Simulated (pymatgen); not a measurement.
# Replacing Sc by Ga in Sc₂In: what the powder lines tell

Sc₂In in the hexagonal space group P6₃/mmc, a = 5.043 Å and c = 6.302 Å (computed by DFT). Kinematic patterns for Cu Kα radiation (1.5418 Å), with 5 %, 20 % and 50 % of the Sc atoms replaced at random by Ga. Each pattern is scaled to its strongest line.

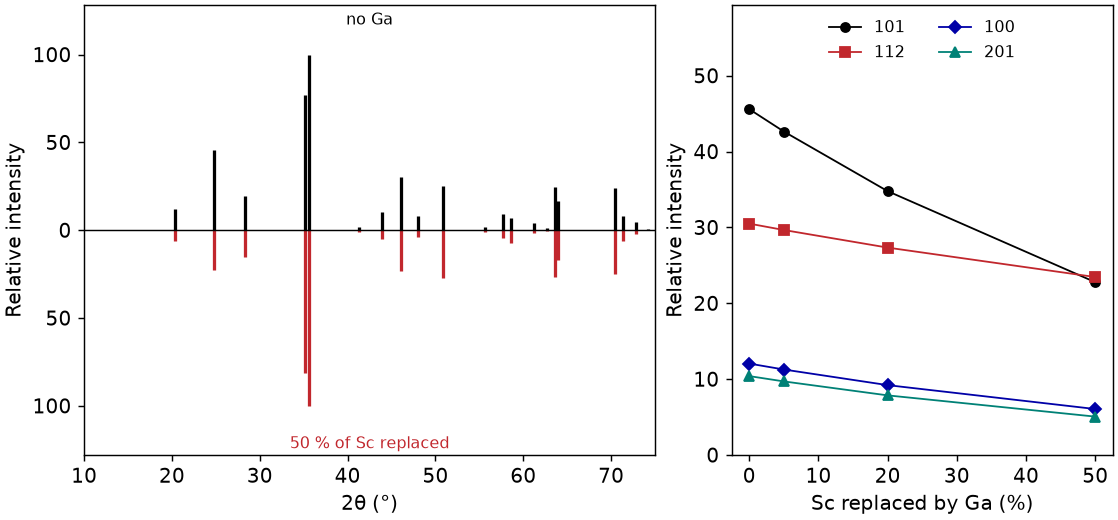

(101) at 24.80° changes most, from 46 % of the strongest line to 23 %. Ga has 31 electrons, Sc 21, so the site scatters X-rays more strongly, and lines in which it adds to or cancels the other atoms grow or fade. The cell was kept fixed, so the lines stay where they are; in a real solid solution the lattice constants would change too and shift them. The run says nothing on whether this crystal structure is the stable one.

Run times and hardware (pymatgen, X-ray powder pattern, Sc2In): 4 runs, 1.5 s each, on 1 thread of Arm Neoverse V1, shared host.
